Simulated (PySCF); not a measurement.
# Gallium monofluoride (GaF): electronic excitations at several levels of theory, part 1 of 2

How much do the electronic excitations of Gallium monofluoride (GaF) (`[F][Ga]`) depend on the level of theory, and what does each level cost?

Computed with PySCF 2.14.0, with density-fitted response routines of our own, on a single molecule in the gas phase. Atoms count from 0, in the outputs and in this text.

**What was measured.**

NIST CCCBDB Release 22 (SRD 101), experimental dipoles reports, for the gas: dipole moment 2.45 D.

From Huber, Herzberg, Constants of Diatomic Molecules, NIST Chemistry WebBook, for the gas: excitation to A 3Pi0+ 4.1046 eV; excitation to B 3Pi1 4.1445 eV; excitation to C 1Pi 5.8726 eV.

The runs below are set against these values where they give the same quantity.

## 1. Starting geometry

2 atoms, charge 0, multiplicity 1; geometry from: GFN2-xTB.

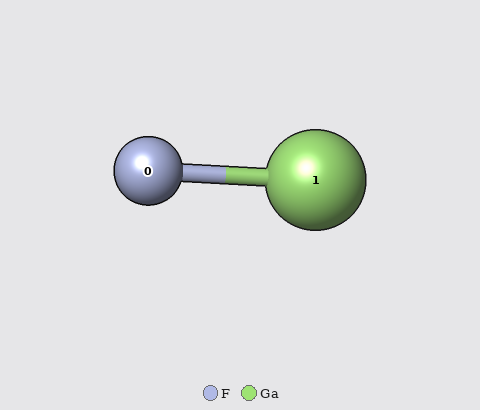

As it starts; fluorine light blue, gallium green, atoms numbered.

## 2. Relaxing the molecule at PBE0-D3(BJ)/def2-SVP

The job: settings as JSON, then the geometry in Å.

```
{"job": {"xc": "PBE0", "basis": "def2-SVP", "d3": "d3bj", "grid": 1, "kind": "geom"}, "charge": 0, "multiplicity": 1}
F      0.901940    -0.006840    -0.004410
Ga    -0.896430     0.009380    -0.023880
```

On the command line:

```console
$ OMP_NUM_THREADS=1 python probes_run.py task.json out
```

This one command runs all jobs of the session in turn.

The log of the run:

```text
step   0  E = -2024.07267323  max force = 0.008664
step   1  E = -2024.07283154  max force = 0.001024
step   2  E = -2024.07283381  max force = 0.000061
optimisation converged
```

Wall time 2.1 s (1 thread, shared host).

Step by step:

```tsv
step	energy from step 0 (eV)	largest force component (eV/Å)
0	0.0000	0.4455
1	-0.0043	0.0527
2	-0.0044	0.0031
```

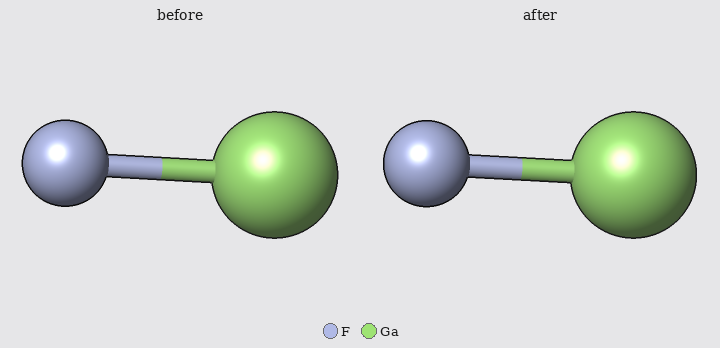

Before and after, at one scale.

The bond:

```tsv
bond	before (Å)	after (Å)	change (Å)
F0–Ga1	1.799	1.779	-0.020
```

The next job starts from the end point, and lists it.

```tsv
at the end point	value
point group (found at 0.08 Å tolerance)	C∞v
rotational constants (GHz, main isotopes)	10.726, 10.726
dipole moment (D)	1.88
```

## 3. Excited states and response: HF/def2-SVPD

The job: settings as JSON, then the geometry in Å.

```
{"job": {"kind": "uv", "xc": "HF", "basis": "def2-SVPD", "ip": true}, "charge": 0, "multiplicity": 1}
F      0.892055    -0.004567    -0.007129
Ga    -0.886545     0.007107    -0.021161
```

Method: TDDFT HF/def2-SVPD, vertical, gas phase, core orbitals frozen in the response.

The log of the run:

```text
final grid: 24896 points
cycle   1  E = -2022.3575929347  dE = -7.382e-01  |g| = 5.466e-01  |ddm| = 1.244e+00
cycle   2  E = -2022.3903021417  dE = -3.271e-02  |g| = 4.460e-01  |ddm| = 6.414e-01
cycle   3  E = -2022.4218738215  dE = -3.157e-02  |g| = 2.450e-02  |ddm| = 2.395e-01
cycle   4  E = -2022.4223471218  dE = -4.733e-04  |g| = 6.533e-03  |ddm| = 8.600e-02
cycle   5  E = -2022.4223773176  dE = -3.020e-05  |g| = 1.957e-03  |ddm| = 2.765e-02
cycle   6  E = -2022.4223793018  dE = -1.984e-06  |g| = 8.484e-04  |ddm| = 6.519e-03
cycle   7  E = -2022.4223795412  dE = -2.395e-07  |g| = 2.138e-04  |ddm| = 1.563e-03
cycle   8  E = -2022.4223795713  dE = -3.007e-08  |g| = 3.647e-05  |ddm| = 5.410e-04
cycle   9  E = -2022.4223795721  dE = -7.567e-10  |g| = 6.304e-06  |ddm| = 1.200e-04
converged SCF energy = -2022.4223795721

Static polarisability (au): isotropic 34.638, principal 32.395 35.759 35.759

Singlet excitations
state   eV       nm        f      main configurations
  1   5.8278    212.7   0.40440   H->L 0.98
  2   5.8278    212.7   0.40440   H->L+1 0.98
  3   7.6761    161.5   0.54130   H->L+3 0.79, H->L+2 0.19
  4   7.8510    157.9   0.06111   H->L+2 0.80, H->L+3 0.19
  5   9.1690    135.2   0.00000   H->L+5 0.97
  6   9.1690    135.2   0.00000   H->L+4 0.97
  7   9.5726    129.5   0.02592   H->L+7 0.97
  8   9.5726    129.5   0.02592   H->L+6 0.97
  9  10.1635    122.0   0.03162   H->L+8 0.95
 10  10.5460    117.6   0.00000   H-2->L+1 0.35, H-1->L 0.35, H-2->L 0.10

Triplet excitations (Tamm-Dancoff, eV): 3.0527 3.0527 5.9189 7.1019
Vertical ionisation energy (delta-SCF) = 9.4156 eV
```

Wall time 0.7 s (1 thread, shared host).

The orbitals next to the gap, with their largest atomic shares:

```tsv
orbital	eV	atoms
HOMO−3	-17.47	F0 87 %, Ga1 13 %
HOMO−2	-15.95	F0 95 %, Ga1 5 %
HOMO−1	-15.95	F0 95 %, Ga1 5 %
HOMO	-10.01	Ga1 84 %, F0 16 %
LUMO	1.14	Ga1 90 %, F0 10 %
LUMO+1	1.14	Ga1 90 %, F0 10 %
LUMO+2	1.79	Ga1 96 %
```

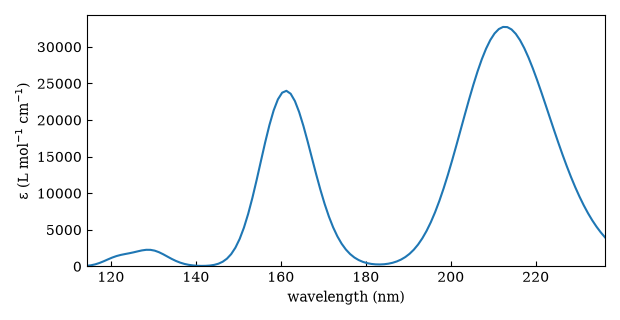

Absorption spectrum: each of the 10 states is a Gaussian band of 0.4 eV half-width at 1/e. Beyond the last state computed it falls off for lack of states.

Ground-state properties from the same run:

```tsv
property	computed	measured
dipole moment (D)	2.31	2.45
polarisability (Å³)	5.13	–
HOMO–LUMO gap (eV)	11.15	–
−ε(HOMO) (eV)	10.01	–
```

Measured: gas; NIST CCCBDB Release 22 (SRD 101), experimental dipoles.

Measured excitation energies, for comparison:

```tsv
state	eV	kind
A 3Pi0+	4.10	Te (adiabatic, minimum to minimum, no zero-point energy)
B 3Pi1	4.14	Te (adiabatic, minimum to minimum, no zero-point energy)
C 1Pi	5.87	Te (adiabatic, minimum to minimum, no zero-point energy)
```

Sources: gas; Huber, Herzberg, Constants of Diatomic Molecules, NIST Chemistry WebBook.

## 4. TDDFT and polarisability: LDA/def2-SVPD

The job: settings as JSON, then the geometry in Å.

```
{"job": {"kind": "uv", "xc": "LDA", "basis": "def2-SVPD", "ip": true}, "charge": 0, "multiplicity": 1}
F      0.892055    -0.004567    -0.007129
Ga    -0.886545     0.007107    -0.021161
```

Method: TDDFT LDA/def2-SVPD, vertical, gas phase, core orbitals frozen in the response.

The log of the run:

```text
coarse grid: 12720 points
cycle   1  E = -2020.6838725511  dE = -4.737e-01  |g| = 8.372e-01  |ddm| = 1.200e+00
cycle   2  E = -2018.2869793440  dE =  2.397e+00  |g| = 3.602e+00  |ddm| = 2.447e+00
cycle   3  E = -2020.7611286207  dE = -2.474e+00  |g| = 4.857e-01  |ddm| = 1.994e+00
cycle   4  E = -2020.7819864496  dE = -2.086e-02  |g| = 2.252e-01  |ddm| = 4.472e-01
cycle   5  E = -2020.7892456439  dE = -7.259e-03  |g| = 4.515e-02  |ddm| = 1.042e-01
cycle   6  E = -2020.7897223886  dE = -4.767e-04  |g| = 6.695e-03  |ddm| = 4.107e-02
cycle   7  E = -2020.7897303439  dE = -7.955e-06  |g| = 1.246e-03  |ddm| = 4.815e-03
final grid: 24896 points
cycle   8  E = -2020.7896018706  dE =  1.571e-06  |g| = 3.196e-03  |ddm| = 3.098e-03
cycle   9  E = -2020.7895893758  dE =  1.249e-05  |g| = 8.934e-03  |ddm| = 7.146e-03
cycle  10  E = -2020.7896037383  dE = -1.436e-05  |g| = 2.897e-04  |ddm| = 5.125e-03
cycle  11  E = -2020.7896037494  dE = -1.107e-08  |g| = 4.082e-05  |ddm| = 2.746e-04
cycle  12  E = -2020.7896037497  dE = -3.370e-10  |g| = 2.876e-06  |ddm| = 4.755e-05
converged SCF energy = -2020.7896037497

Static polarisability (au): isotropic 32.274, principal 30.782 30.782 35.260

Singlet excitations
state   eV       nm        f      main configurations
  1   5.6685    218.7   0.20439   H->L 0.95
  2   5.6685    218.7   0.20439   H->L+1 0.95
  3   6.6477    186.5   0.00000   H-1->L 0.50, H-2->L+1 0.50
  4   6.7658    183.3   0.00000   H-2->L+1 0.35, H-1->L 0.35, H-2->L 0.15
  5   6.7659    183.2   0.00000   H-1->L+1 0.35, H-2->L 0.35, H-2->L+1 0.15
  6   7.2129    171.9   0.08462   H->L+2 0.49, H-2->L 0.24, H-1->L+1 0.24
  7   7.6401    162.3   0.02620   H->L+3 0.99
  8   8.1826    151.5   0.64942   H->L+2 0.46, H-2->L 0.22, H-1->L+1 0.22
  9   8.8793    139.6   0.00089   H-1->L+2 0.88, H-3->L+1 0.11
 10   8.8793    139.6   0.00089   H-2->L+2 0.88, H-3->L 0.11

Triplet excitations (Tamm-Dancoff, eV): 4.1710 4.1710 6.3610 6.4404
Vertical ionisation energy (delta-SCF) = 10.8498 eV
Vertical electron affinity (delta-SCF) = -0.4129 eV
```

Wall time 3.5 s (1 thread, shared host).

Key values: HOMO -7.08 eV, LUMO -2.37 eV; lowest singlet 5.67 eV.

## 5. Excited states and response: PBE/def2-SVPD

The job: settings as JSON, then the geometry in Å.

```
{"job": {"kind": "uv", "xc": "PBE", "basis": "def2-SVPD", "ip": true}, "charge": 0, "multiplicity": 1}
F      0.892055    -0.004567    -0.007129
Ga    -0.886545     0.007107    -0.021161
```

With the program's defaults for keys left out, this is: TDDFT PBE/def2-SVPD, vertical, gas phase, core orbitals frozen in the response.

The log of the run:

```text
coarse grid: 12720 points
cycle   1  E = -2023.9440424649  dE = -4.666e-01  |g| = 8.329e-01  |ddm| = 1.186e+00
cycle   2  E = -2021.1022295312  dE =  2.842e+00  |g| = 3.806e+00  |ddm| = 2.550e+00
cycle   3  E = -2024.0315972474  dE = -2.929e+00  |g| = 4.416e-01  |ddm| = 2.100e+00
cycle   4  E = -2024.0456457127  dE = -1.405e-02  |g| = 2.422e-01  |ddm| = 4.395e-01
cycle   5  E = -2024.0540755589  dE = -8.430e-03  |g| = 4.485e-02  |ddm| = 1.198e-01
cycle   6  E = -2024.0545549878  dE = -4.794e-04  |g| = 7.734e-03  |ddm| = 4.180e-02
cycle   7  E = -2024.0545656164  dE = -1.063e-05  |g| = 1.313e-03  |ddm| = 5.028e-03
cycle   8  E = -2024.0545659718  dE = -3.554e-07  |g| = 9.309e-05  |ddm| = 1.182e-03
final grid: 24896 points
cycle   9  E = -2024.0544384935  dE = -3.582e-09  |g| = 1.153e-04  |ddm| = 2.910e-04
cycle  10  E = -2024.0544384815  dE =  1.204e-08  |g| = 2.861e-04  |ddm| = 2.544e-04
cycle  11  E = -2024.0544384957  dE = -1.418e-08  |g| = 2.634e-05  |ddm| = 1.759e-04
cycle  12  E = -2024.0544384958  dE = -1.028e-10  |g| = 6.796e-06  |ddm| = 2.285e-05
converged SCF energy = -2024.0544384958

Static polarisability (au): isotropic 33.281, principal 31.912 31.912 36.020

Singlet excitations
state   eV       nm        f      main configurations
  1   5.5945    221.6   0.21138   H->L+1 0.82, H->L 0.14
  2   5.5945    221.6   0.21138   H->L 0.82, H->L+1 0.14
  3   6.6041    187.7   0.00000   H-1->L 0.50, H-2->L+1 0.50
  4   6.6917    185.3   0.00000   H-2->L+1 0.37, H-1->L 0.37, H-1->L+1 0.13
  5   6.6918    185.3   0.00000   H-1->L+1 0.37, H-2->L 0.37, H-2->L+1 0.13
  6   7.1099    174.4   0.09271   H->L+2 0.51, H-2->L 0.24, H-1->L+1 0.24
  7   7.4054    167.4   0.01412   H->L+3 0.97
  8   8.0623    153.8   0.64926   H->L+2 0.44, H-2->L 0.23, H-1->L+1 0.23
  9   8.7599    141.5   0.00197   H-1->L+2 0.88, H-3->L+1 0.11
 10   8.7599    141.5   0.00197   H-2->L+2 0.88, H-3->L 0.11

Triplet excitations (Tamm-Dancoff, eV): 3.9231 3.9231 6.1653 6.2982
Vertical ionisation energy (delta-SCF) = 10.5278 eV
Vertical electron affinity (delta-SCF) = -0.4721 eV
```

Run time: 4.5 s. Hardware: 1 thread, shared host.

Key values: HOMO -6.85 eV, LUMO -2.18 eV; lowest singlet 5.59 eV.

## 6. Excited states and response: B3LYP/def2-SVPD

The job: settings as JSON, then the geometry in Å.

```
{"job": {"kind": "uv", "xc": "B3LYP", "basis": "def2-SVPD", "ip": true}, "charge": 0, "multiplicity": 1}
F      0.892055    -0.004567    -0.007129
Ga    -0.886545     0.007107    -0.021161
```

Method: TDDFT B3LYP/def2-SVPD, vertical, gas phase, core orbitals frozen in the response.

The log of the run:

```text
coarse grid: 12720 points
cycle   1  E = -2024.3928738104  dE = -5.207e-01  |g| = 7.500e-01  |ddm| = 1.141e+00
cycle   2  E = -2023.5893904356  dE =  8.035e-01  |g| = 2.245e+00  |ddm| = 1.715e+00
cycle   3  E = -2024.4852705726  dE = -8.959e-01  |g| = 2.045e-01  |ddm| = 1.250e+00
cycle   4  E = -2024.4889223357  dE = -3.652e-03  |g| = 9.880e-02  |ddm| = 1.984e-01
cycle   5  E = -2024.4901224437  dE = -1.200e-03  |g| = 1.144e-02  |ddm| = 5.681e-02
cycle   6  E = -2024.4901534593  dE = -3.102e-05  |g| = 5.144e-04  |ddm| = 1.127e-02
cycle   7  E = -2024.4901535694  dE = -1.101e-07  |g| = 9.688e-05  |ddm| = 1.354e-03
final grid: 24896 points
cycle   8  E = -2024.4900264760  dE = -2.019e-09  |g| = 1.608e-04  |ddm| = 3.275e-04
cycle   9  E = -2024.4900264646  dE =  1.142e-08  |g| = 3.079e-04  |ddm| = 2.625e-04
cycle  10  E = -2024.4900264802  dE = -1.554e-08  |g| = 1.556e-05  |ddm| = 1.735e-04
cycle  11  E = -2024.4900264802  dE = -4.138e-11  |g| = 4.329e-06  |ddm| = 1.667e-05
converged SCF energy = -2024.4900264802

Static polarisability (au): isotropic 32.398, principal 31.453 31.453 34.289

Singlet excitations
state   eV       nm        f      main configurations
  1   5.7848    214.3   0.25168   H->L 0.97
  2   5.7848    214.3   0.25168   H->L+1 0.97
  3   7.3249    169.3   0.00000   H-1->L 0.50, H-2->L+1 0.50
  4   7.4069    167.4   0.00000   H-2->L+1 0.41, H-1->L 0.41, H-1->L+1 0.09
  5   7.4070    167.4   0.00000   H-1->L+1 0.41, H-2->L 0.41, H-2->L+1 0.09
  6   7.5019    165.3   0.28826   H->L+2 0.72, H-2->L 0.11, H-1->L+1 0.11
  7   7.6964    161.1   0.00983   H->L+3 0.94
  8   8.5310    145.3   0.44710   H-2->L 0.36, H-1->L+1 0.36, H->L+2 0.21
  9   9.0118    137.6   0.00000   H->L+5 1.00
 10   9.0118    137.6   0.00000   H->L+4 1.00

Triplet excitations (Tamm-Dancoff, eV): 4.0299 4.0299 6.3843 7.0106
Vertical ionisation energy (delta-SCF) = 10.7107 eV
Vertical electron affinity (delta-SCF) = -0.4470 eV
```

Wall time 3.5 s (1 thread, shared host).

This run: HOMO -7.80 eV, LUMO -1.70 eV; lowest singlet 5.78 eV.

## 7. Ultraviolet spectrum: PBE0/def2-SVPD

The job: settings as JSON, then the geometry in Å.

```
{"job": {"kind": "uv", "xc": "PBE0", "basis": "def2-SVPD", "ip": true}, "charge": 0, "multiplicity": 1}
F      0.892055    -0.004567    -0.007129
Ga    -0.886545     0.007107    -0.021161
```

With the program's defaults for keys left out, this is: TDDFT PBE0/def2-SVPD, vertical, gas phase, core orbitals frozen in the response.

The log of the run:

```text
coarse grid: 12720 points
cycle   1  E = -2023.9975986094  dE = -5.405e-01  |g| = 6.999e-01  |ddm| = 1.170e+00
cycle   2  E = -2023.5029624997  dE =  4.946e-01  |g| = 1.809e+00  |ddm| = 1.496e+00
cycle   3  E = -2024.0832672861  dE = -5.803e-01  |g| = 1.433e-01  |ddm| = 1.027e+00
cycle   4  E = -2024.0851228009  dE = -1.856e-03  |g| = 6.911e-02  |ddm| = 1.409e-01
cycle   5  E = -2024.0856877490  dE = -5.649e-04  |g| = 5.541e-03  |ddm| = 4.321e-02
cycle   6  E = -2024.0856954006  dE = -7.652e-06  |g| = 4.401e-04  |ddm| = 6.027e-03
final grid: 24896 points
cycle   7  E = -2024.0855992345  dE =  3.706e-08  |g| = 7.560e-04  |ddm| = 1.305e-03
cycle   8  E = -2024.0855990023  dE =  2.322e-07  |g| = 1.406e-03  |ddm| = 1.259e-03
cycle   9  E = -2024.0855993366  dE = -3.343e-07  |g| = 4.051e-05  |ddm| = 7.805e-04
cycle  10  E = -2024.0855993368  dE = -2.042e-10  |g| = 1.356e-05  |ddm| = 3.712e-05
converged SCF energy = -2024.0855993368

Static polarisability (au): isotropic 33.013, principal 32.409 32.409 34.221

Singlet excitations
state   eV       nm        f      main configurations
  1   5.7607    215.2   0.27435   H->L 0.97
  2   5.7607    215.2   0.27435   H->L+1 0.97
  3   7.5511    164.2   0.35872   H->L+2 0.71, H->L+3 0.12, H-1->L+1 0.08
  4   7.5860    163.4   0.00000   H-1->L 0.50, H-2->L+1 0.50
  5   7.6623    161.8   0.00000   H-2->L+1 0.34, H-1->L 0.34, H-2->L 0.16
  6   7.6624    161.8   0.00000   H-2->L 0.34, H-1->L+1 0.34, H-2->L+1 0.16
  7   7.7446    160.1   0.00776   H->L+3 0.86, H->L+2 0.13
  8   8.7286    142.0   0.38293   H-2->L 0.39, H-1->L+1 0.39, H->L+2 0.14
  9   9.0608    136.8   0.00000   H->L+4 1.00
 10   9.0608    136.8   0.00000   H->L+5 1.00

Triplet excitations (Tamm-Dancoff, eV): 3.8124 3.8124 6.2478 7.2276
Vertical ionisation energy (delta-SCF) = 10.4959 eV
Vertical electron affinity (delta-SCF) = -0.4004 eV
```

It took 3.2 s on 1 thread, shared host.

This run: HOMO -7.89 eV, LUMO -1.45 eV; lowest singlet 5.76 eV.

## 8. Ultraviolet spectrum: BHandHLYP/def2-SVPD

The job: settings as JSON, then the geometry in Å.

```
{"job": {"kind": "uv", "xc": "BHandHLYP", "basis": "def2-SVPD", "ip": true}, "charge": 0, "multiplicity": 1}
F      0.892055    -0.004567    -0.007129
Ga    -0.886545     0.007107    -0.021161
```

Level: TDDFT BHandHLYP/def2-SVPD, vertical, gas phase, core orbitals frozen in the response.

The log of the run:

```text
coarse grid: 12720 points
cycle   1  E = -2024.2944336345  dE = -6.036e-01  |g| = 6.444e-01  |ddm| = 1.141e+00
cycle   2  E = -2024.1792130457  dE =  1.152e-01  |g| = 1.074e+00  |ddm| = 1.058e+00
cycle   3  E = -2024.3738623791  dE = -1.946e-01  |g| = 4.645e-02  |ddm| = 5.932e-01
cycle   4  E = -2024.3740757163  dE = -2.133e-04  |g| = 2.957e-02  |ddm| = 6.515e-02
cycle   5  E = -2024.3741748105  dE = -9.909e-05  |g| = 1.587e-03  |ddm| = 1.936e-02
cycle   6  E = -2024.3741760533  dE = -1.243e-06  |g| = 4.984e-04  |ddm| = 5.064e-03
final grid: 24896 points
cycle   7  E = -2024.3740872811  dE = -1.454e-08  |g| = 6.157e-04  |ddm| = 1.068e-03
cycle   8  E = -2024.3740872330  dE =  4.808e-08  |g| = 8.406e-04  |ddm| = 7.516e-04
cycle   9  E = -2024.3740873470  dE = -1.140e-07  |g| = 1.507e-05  |ddm| = 4.477e-04
cycle  10  E = -2024.3740873472  dE = -1.960e-10  |g| = 4.755e-06  |ddm| = 5.091e-05
converged SCF energy = -2024.3740873472

Static polarisability (au): isotropic 32.439, principal 32.259 32.259 32.798

Singlet excitations
state   eV       nm        f      main configurations
  1   5.9149    209.6   0.31868   H->L+1 0.63, H->L 0.35
  2   5.9149    209.6   0.31868   H->L 0.63, H->L+1 0.35
  3   7.7564    159.8   0.51712   H->L+3 0.95
  4   7.9400    156.2   0.00048   H->L+2 0.99
  5   8.5399    145.2   0.00000   H-1->L 0.49, H-2->L+1 0.49
  6   8.6155    143.9   0.00000   H-2->L+1 0.42, H-1->L 0.42
  7   8.6155    143.9   0.00000   H-1->L+1 0.42, H-2->L 0.42
  8   9.2328    134.3   0.00000   H->L+4 1.00
  9   9.2328    134.3   0.00000   H->L+5 1.00
 10   9.5596    129.7   0.19861   H-2->L 0.44, H-1->L+1 0.44

Triplet excitations (Tamm-Dancoff, eV): 3.8727 3.8727 6.3998 7.5468
Vertical ionisation energy (delta-SCF) = 10.5301 eV
```

It took 2.5 s on 1 thread, shared host.

This run: HOMO -8.86 eV, LUMO -0.75 eV; lowest singlet 5.91 eV.

## 9. TDDFT and polarisability: CAM-B3LYP/def2-SVPD

The job: settings as JSON, then the geometry in Å.

```
{"job": {"kind": "uv", "xc": "CAM-B3LYP", "basis": "def2-SVPD", "ip": true}, "charge": 0, "multiplicity": 1}
F      0.892055    -0.004567    -0.007129
Ga    -0.886545     0.007107    -0.021161
```

Method: TDDFT CAM-B3LYP/def2-SVPD, vertical, gas phase, core orbitals frozen in the response.

The log of the run:

```text
coarse grid: 12720 points
cycle   1  E = -2024.4400921087  dE = -5.848e-01  |g| = 7.247e-01  |ddm| = 1.115e+00
cycle   2  E = -2024.2264970498  dE =  2.136e-01  |g| = 1.377e+00  |ddm| = 1.246e+00
cycle   3  E = -2024.5334258559  dE = -3.069e-01  |g| = 9.504e-02  |ddm| = 7.358e-01
cycle   4  E = -2024.5342824982  dE = -8.566e-04  |g| = 4.161e-02  |ddm| = 9.026e-02
cycle   5  E = -2024.5344981947  dE = -2.157e-04  |g| = 2.062e-03  |ddm| = 2.665e-02
cycle   6  E = -2024.5345007661  dE = -2.571e-06  |g| = 7.212e-04  |ddm| = 7.361e-03
final grid: 24896 points
cycle   7  E = -2024.5343795464  dE =  1.147e-08  |g| = 1.019e-03  |ddm| = 1.872e-03
cycle   8  E = -2024.5343793285  dE =  2.179e-07  |g| = 1.577e-03  |ddm| = 1.322e-03
cycle   9  E = -2024.5343797208  dE = -3.923e-07  |g| = 2.150e-05  |ddm| = 8.042e-04
cycle  10  E = -2024.5343797212  dE = -3.988e-10  |g| = 8.279e-06  |ddm| = 1.003e-04
converged SCF energy = -2024.5343797212

Static polarisability (au): isotropic 32.222, principal 31.498 31.498 33.670

Singlet excitations
state   eV       nm        f      main configurations
  1   5.8374    212.4   0.27139   H->L 0.98
  2   5.8374    212.4   0.27139   H->L+1 0.98
  3   7.6756    161.5   0.41356   H->L+3 0.88
  4   7.8286    158.4   0.00000   H-1->L 0.49, H-2->L+1 0.49
  5   7.9043    156.9   0.00524   H->L+2 0.99
  6   7.9202    156.5   0.00000   H-2->L+1 0.40, H-1->L 0.40, H-2->L 0.09
  7   7.9202    156.5   0.00000   H-1->L+1 0.40, H-2->L 0.40, H-2->L+1 0.09
  8   8.9929    137.9   0.33195   H-2->L 0.42, H-1->L+1 0.42, H->L+3 0.10
  9   9.2309    134.3   0.00000   H->L+5 1.00
 10   9.2309    134.3   0.00000   H->L+4 1.00

Triplet excitations (Tamm-Dancoff, eV): 3.9680 3.9680 6.4202 7.4921
Vertical ionisation energy (delta-SCF) = 10.7475 eV
Vertical electron affinity (delta-SCF) = -0.4277 eV
```

Run time: 4.2 s. Hardware: 1 thread, shared host.

This run: HOMO -9.27 eV, LUMO -0.54 eV; lowest singlet 5.84 eV.

(Continued in part 2 of 2.)
